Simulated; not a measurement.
# CdCu₂GeSe₄ in the zone of its parent lattice

CdCu₂GeSe₄ (space group I4̄2m, No. 121), a = 5.748 Å and c = 11.053 Å. Its primitive cell is four times as large as that of a simpler lattice with two atoms a cell, if the elements that take turns on its sites are counted as one. Left: every level that holds over 1.5 % of a small-cell state at that k, drawn alike. Right: the same levels with an area in proportion to that share. Calculated with the r²SCAN functional (a plane-wave cutoff of 500 eV and 6 × 6 × 6 k-points). Zero is the highest filled state on the path. Labels are those of the small cell's zone, taken as ideal and cubic; the true cell departs from that a little, so points that a cubic lattice makes alike can differ here.

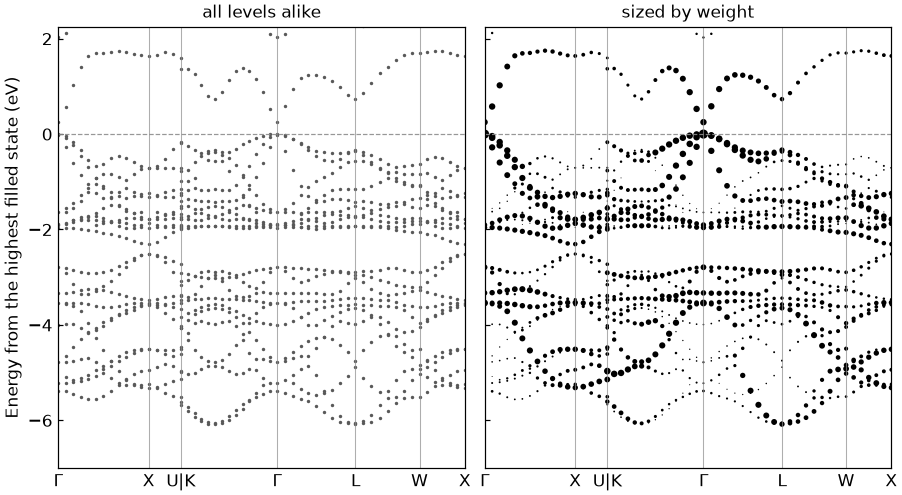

Between −5.0 eV and the highest filled state on the path, 1 % of the weight lies in levels that hold at least 0.8 of a state (levels at one energy counted together), and 77 % in levels under half. Levels that share a state thus hold most of the filled weight in this range. Deeper bands aren't counted, and may be mixed less or more. The gap on this path is 0.25 eV.

Gaps from this functional are too small as a rule. Spin–orbit coupling is left out.

The run (SCF, states at listed k-points, bands and DOS, r2SCAN, CdCu2GeSe4, 8 atoms, k-mesh 6×6×6, cutoff 500 eV, dense mesh 10×10×10) took 76 s on 4 threads of Intel Xeon Platinum 8488C (Sapphire Rapids), shared host.
